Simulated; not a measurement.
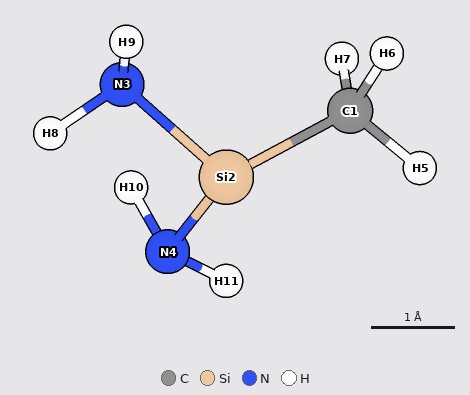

Fig. 1: The input geometry (ball-and-stick view, seen at a tilt; atoms are numbered from 1 in the order of the input). Bond lengths as drawn: C–H 1.09 to 1.14 Å, C–Si 1.77 Å, H–N 0.99 to 1.08 Å and N–Si 1.69 to 1.71 Å.

CH7N2Si: geometry relaxation

System: CH7N2Si, multiplicity 2.
Method: UKS PBE-D4/def2-SVP.

The geometry: force-field start. Figures and captions count atoms from 1; the log counts them from 0 in places.

**Input**
```yaml
crystal:
  periodic: [false, false, false]
  atoms:
    - {symbol: C, position_ang: [-0.591800, 1.298700, -0.364100]}
    - {symbol: Si, position_ang: [0.607800, 0.180800, 0.313300]}
    - {symbol: N, position_ang: [-0.145200, -0.956600, 1.315100]}
    - {symbol: N, position_ang: [1.152200, -0.962500, -0.829500]}
    - {symbol: H, position_ang: [-0.199600, 1.981800, -1.161200]}
    - {symbol: H, position_ang: [-1.050800, 2.009400, 0.402100]}
    - {symbol: H, position_ang: [-1.452000, 0.812100, -0.830800]}
    - {symbol: H, position_ang: [0.600900, -1.683600, 1.496000]}
    - {symbol: H, position_ang: [-0.318900, -0.537100, 2.280200]}
    - {symbol: H, position_ang: [0.318400, -1.645100, -0.871700]}
    - {symbol: H, position_ang: [1.144300, -0.554700, -1.728800]}
basis:
  gaussian: {orbitals: def2-SVP}
magnetization: {spin_polarized: true, initial_magnetization: 1}
hamiltonian: {xc: pbe, dispersion: d4}
relax: {f_tol: 0.03, max_steps: 200}
```

Run on 4 CPU threads, shared host.

**The program's output**
```
Functional definition: PBE
  name "PBE"
  cite "Perdew, Burke & Ernzerhof, Phys. Rev. Lett. 77, 3865 (1996) doi:10.1103/PhysRevLett.77.3865"
  parent pbe
  parameter kappa = 0.804
  parameter beta = 0.06672455060314922
  exchange = pbe_x(kappa = kappa, mu = beta*pi^2/3)
  correlation = pbe_c(beta = beta)
1104 factors; their error is unknown
mean field evaluation 1: about -11974.4634 eV, gradient 6.6e1 eV
mean field evaluation 2: about -11918.4068 eV, gradient 1.1e2 eV
mean field evaluation 4: about -11992.8063 eV, gradient 1.1e1 eV
mean field evaluation 8: about -11993.4132 eV, gradient 7.2e-2 eV
mean field evaluation 16: about -11993.3423 eV, gradient 1.1e-4 eV
mean field -11993.34227825 eV, -440.7471993461 hartree, gradient 2.0e-5 eV, S^2 0.751310; 0 other end points of the search recorded, 0 dependent functions left out
the calculation of the forces begins
reference -11993.34231362 eV, -440.7472006460 hartree; 21, 20 occupied and 74, 75 virtual orbitals, 1104 factors
relax step   1: F+E_penalty+E_count = -11993.56111898 eV  Δ(F+E_penalty+E_count) = +0.000e0 eV  max|allowed force component| = 3.669e0 eV/Å  Δτ_max = 0.0000 Å  (31 SCF iters, accepted)
these checks for a lower state are left out or cut short: starts, cluster_reference, orbital_swaps, neighbouring_geometries, increment
1104 factors; their error is unknown
mean field -11993.94391549 eV, -440.7693091070 hartree, gradient 1.2e-5 eV, S^2 0.751285; 0 other end points of the search recorded, 0 dependent functions left out
the calculation of the forces begins
reference -11993.94395204 eV, -440.7693104501 hartree; 21, 20 occupied and 74, 75 virtual orbitals, 1104 factors
relax step   2: F+E_penalty+E_count = -11994.15667257 eV  Δ(F+E_penalty+E_count) = -5.956e-1 eV  max|allowed force component| = 1.383e0 eV/Å  Δτ_max = 0.1964 Å  (32 SCF iters, accepted)
these checks for a lower state are left out or cut short: starts, cluster_reference, orbital_swaps, neighbouring_geometries, increment
1104 factors; their error is unknown
mean field evaluation 32: about -11994.1036 eV, gradient 2.0e-5 eV
mean field -11994.10357057 eV, -440.7751763230 hartree, gradient 2.0e-5 eV, S^2 0.751364; 0 other end points of the search recorded, 0 dependent functions left out
the calculation of the forces begins
reference -11994.10360764 eV, -440.7751776855 hartree; 21, 20 occupied and 74, 75 virtual orbitals, 1104 factors
relax step   3: F+E_penalty+E_count = -11994.31328931 eV  Δ(F+E_penalty+E_count) = -1.566e-1 eV  max|allowed force component| = 9.728e-1 eV/Å  Δτ_max = 0.1865 Å  (32 SCF iters, accepted)
these checks for a lower state are left out or cut short: starts, cluster_reference, orbital_swaps, neighbouring_geometries, increment
1104 factors; their error is unknown
mean field -11994.15086411 eV, -440.7769143285 hartree, gradient 2.2e-5 eV, S^2 0.751370; 0 other end points of the search recorded, 0 dependent functions left out
the calculation of the forces begins
reference -11994.15090153 eV, -440.7769157039 hartree; 21, 20 occupied and 74, 75 virtual orbitals, 1104 factors
relax step   4: F+E_penalty+E_count = -11994.36087152 eV  Δ(F+E_penalty+E_count) = -4.758e-2 eV  max|allowed force component| = 5.938e-1 eV/Å  Δτ_max = 0.2000 Å  (32 SCF iters, accepted)
these checks for a lower state are left out or cut short: starts, cluster_reference, orbital_swaps, neighbouring_geometries, increment
1104 factors; their error is unknown
mean field -11994.16231883 eV, -440.7773352817 hartree, gradient 2.0e-5 eV, S^2 0.751390; 0 other end points of the search recorded, 0 dependent functions left out
the calculation of the forces begins
reference -11994.16235648 eV, -440.7773366655 hartree; 21, 20 occupied and 74, 75 virtual orbitals, 1104 factors
relax step   5: F+E_penalty+E_count = -11994.37145694 eV  Δ(F+E_penalty+E_count) = -1.059e-2 eV  max|allowed force component| = 4.206e-1 eV/Å  Δτ_max = 0.2000 Å  (31 SCF iters, accepted)
these checks for a lower state are left out or cut short: starts, cluster_reference, orbital_swaps, neighbouring_geometries, increment
1104 factors; their error is unknown
mean field -11994.17271550 eV, -440.7777173524 hartree, gradient 2.5e-5 eV, S^2 0.751419; 0 other end points of the search recorded, 0 dependent functions left out
the calculation of the forces begins
reference -11994.17275342 eV, -440.7777187461 hartree; 21, 20 occupied and 74, 75 virtual orbitals, 1104 factors
relax step   6: F+E_penalty+E_count = -11994.38333846 eV  Δ(F+E_penalty+E_count) = -1.188e-2 eV  max|allowed force component| = 2.901e-1 eV/Å  Δτ_max = 0.1994 Å  (32 SCF iters, accepted)
these checks for a lower state are left out or cut short: starts, cluster_reference, orbital_swaps, neighbouring_geometries, increment
1104 factors; their error is unknown
mean field -11994.18277171 eV, -440.7780869113 hartree, gradient 1.8e-5 eV, S^2 0.751380; 0 other end points of the search recorded, 0 dependent functions left out
the calculation of the forces begins
reference -11994.18280948 eV, -440.7780882994 hartree; 21, 20 occupied and 74, 75 virtual orbitals, 1104 factors
relax step   7: F+E_penalty+E_count = -11994.39221625 eV  Δ(F+E_penalty+E_count) = -8.878e-3 eV  max|allowed force component| = 1.366e-1 eV/Å  Δτ_max = 0.1025 Å  (31 SCF iters, accepted)
these checks for a lower state are left out or cut short: starts, cluster_reference, orbital_swaps, neighbouring_geometries, increment
1104 factors; their error is unknown
mean field evaluation 64: about -11994.1818 eV, gradient 2.6e-4 eV
mean field -11994.18176869 eV, -440.7780500510 hartree, gradient 1.9e-5 eV, S^2 0.751415; 0 other end points of the search recorded, 0 dependent functions left out
the calculation of the forces begins
reference -11994.18180653 eV, -440.7780514416 hartree; 21, 20 occupied and 74, 75 virtual orbitals, 1104 factors
relax step   8: F+E_penalty+E_count = -11994.39175284 eV  Δ(F+E_penalty+E_count) = +4.634e-4 eV  max|allowed force component| = 1.171e-1 eV/Å  Δτ_max = 0.0959 Å  (30 SCF iters, rejected (line search))
these checks for a lower state are left out or cut short: starts, cluster_reference, orbital_swaps, neighbouring_geometries, increment
1104 factors; their error is unknown
mean field -11994.18545087 eV, -440.7781853685 hartree, gradient 8.2e-6 eV, S^2 0.751384; 0 other end points of the search recorded, 0 dependent functions left out
the calculation of the forces begins
reference -11994.18548871 eV, -440.7781867593 hartree; 21, 20 occupied and 74, 75 virtual orbitals, 1104 factors
relax step   9: F+E_penalty+E_count = -11994.39537587 eV  Δ(F+E_penalty+E_count) = -3.160e-3 eV  max|allowed force component| = 1.422e-1 eV/Å  Δτ_max = 0.0479 Å  (31 SCF iters, accepted)
these checks for a lower state are left out or cut short: starts, cluster_reference, orbital_swaps, neighbouring_geometries, increment
1104 factors; their error is unknown
mean field -11994.18608577 eV, -440.7782087007 hartree, gradient 2.5e-5 eV, S^2 0.751390; 0 other end points of the search recorded, 0 dependent functions left out
the calculation of the forces begins
reference -11994.18612368 eV, -440.7782100940 hartree; 21, 20 occupied and 74, 75 virtual orbitals, 1104 factors
relax step  10: F+E_penalty+E_count = -11994.39593496 eV  Δ(F+E_penalty+E_count) = -5.591e-4 eV  max|allowed force component| = 4.716e-2 eV/Å  Δτ_max = 0.0217 Å  (31 SCF iters, accepted)
these checks for a lower state are left out or cut short: starts, cluster_reference, orbital_swaps, neighbouring_geometries, increment
1104 factors; their error is unknown
mean field -11994.18623534 eV, -440.7782141974 hartree, gradient 1.6e-5 eV, S^2 0.751392; 0 other end points of the search recorded, 0 dependent functions left out
the calculation of the forces begins
reference -11994.18627327 eV, -440.7782155912 hartree; 21, 20 occupied and 74, 75 virtual orbitals, 1104 factors
relax step  11: F+E_penalty+E_count = -11994.39606202 eV  Δ(F+E_penalty+E_count) = -1.271e-4 eV  max|allowed force component| = 1.869e-2 eV/Å  Δτ_max = 0.0051 Å  (26 SCF iters, accepted)
1104 factors; their error is unknown
mean field evaluation 96: about -11994.2522 eV, gradient 4.0e-1 eV
```

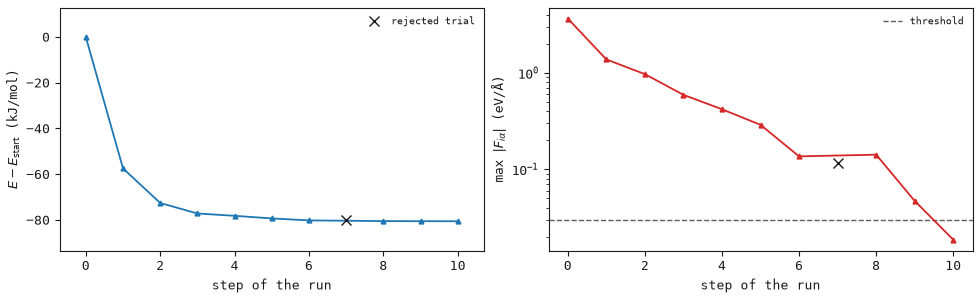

Fig. 2: Progress of the relaxation, step by step (the first geometry is step 0 here and step 1 in the log).

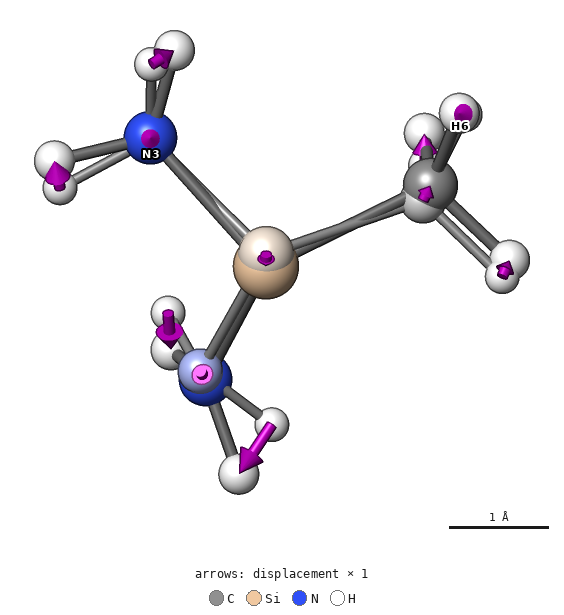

Fig. 3: Start (faint) and end (solid) with the displacements as pink arrows, at true length (ball-and-stick view, seen at a tilt). The two geometries are laid on each other by the best rigid fit. The atom that moves furthest after the best rigid fit is H11 (0.62 Å). Largest moves by element: H 0.62 Å, N 0.26 Å, C 0.17 Å, Si 0.16 Å. Among the contacts that change: C1–Si2 1.774 → 1.908 Å, Si2–N3 1.692 → 1.758 Å, N4–H10 1.078 → 1.025 Å, N3–H9 1.067 → 1.024 Å. Among the angles that change: Si2–N4–H10 101.8° → 121.3°, Si2–N3–H8 104.4° → 117.3°, Si2–N4–H11 109.3° → 121.2°. The energy falls by 80.6 kJ/mol in 10 geometry steps. The largest force component goes from 3.7 to 0.019 eV/Å. The line search rejected the trial step at point 7 (counted from 0) and went back. (Atoms are counted from 1 in the order of the input.)

```
mean field -11994.18623534 eV, -440.7782141974 hartree, gradient 2.0e-5 eV, S^2 0.751392; 1 other end points of the search recorded, 0 dependent functions left out
the calculation of the forces begins
reference -11994.18627327 eV, -440.7782155912 hartree; 21, 20 occupied and 74, 75 virtual orbitals, 1104 factors
Total energy: -11994.39609995 eV, -440.7859265794 hartree
Atom 0 at    -0.712307     1.386751    -0.276125 Å, force    -0.003545     0.007162    -0.002455 eV/Å
Atom 1 at     0.645151     0.120259     0.165389 Å, force    -0.003813    -0.008771     0.002602 eV/Å
Atom 2 at    -0.053604    -0.866968     1.441377 Å, force     0.006546     0.001128    -0.000057 eV/Å
Atom 3 at     1.065910    -1.040331    -1.067466 Å, force     0.010624     0.001645    -0.018691 eV/Å
Atom 4 at    -0.395343     2.016619    -1.131372 Å, force    -0.001978     0.001023     0.000695 eV/Å
Atom 5 at    -0.929633     2.062764     0.576944 Å, force     0.001027     0.000209    -0.000689 eV/Å
Atom 6 at    -1.650716     0.860426    -0.556591 Å, force     0.001894    -0.000640    -0.000600 eV/Å
Atom 7 at     0.530355    -1.612600     1.832262 Å, force    -0.003581     0.000700     0.002593 eV/Å
Atom 8 at    -0.560006    -0.394148     2.195816 Å, force    -0.000155    -0.002444     0.000603 eV/Å
Atom 9 at     0.422944    -1.793081    -1.332743 Å, force    -0.005047    -0.000784     0.007419 eV/Å
Atom 10 at     1.702550    -0.796491    -1.826891 Å, force    -0.001972     0.000771     0.008580 eV/Å
Dipole moment:    -0.083194    -0.110887     0.014976 e Å
```

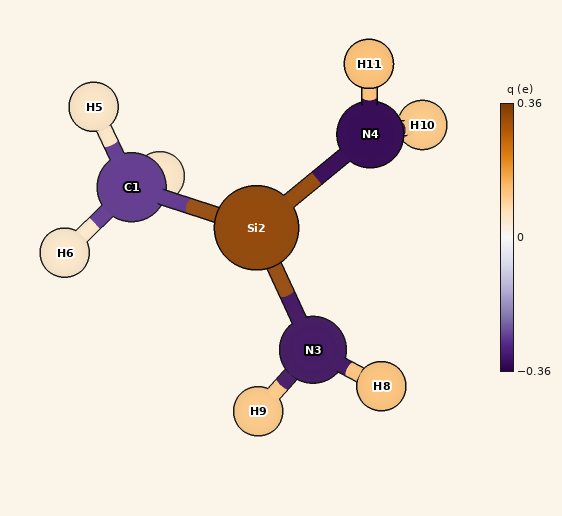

Fig. 4: Mulliken charges, as the colour of each atom (ball-and-stick view, seen at a tilt; atoms are numbered from 1 in the order of the input). By element: C −0.28, Si +0.33, N −0.35 to −0.34 and H +0.05 to +0.12 e.

**Summary**

- outcome: converged
- total energy: −11994.3961 eV
- mean-field energy: −11994.1863 eV
- dispersion energy: −0.2098 eV
- ⟨S²⟩: 0.751
- SCF solution under orbital rotations: stable
- largest force (length of the vector) at the end: 0.022 eV/Å
- dipole moment: 0.67 D
- wall time: 20 s (CPU time 68 s)
- peak memory: 0.2 GiB

Hardware: 4 threads of Arm Neoverse V2. The machine was shared with other jobs. The program was a development build.
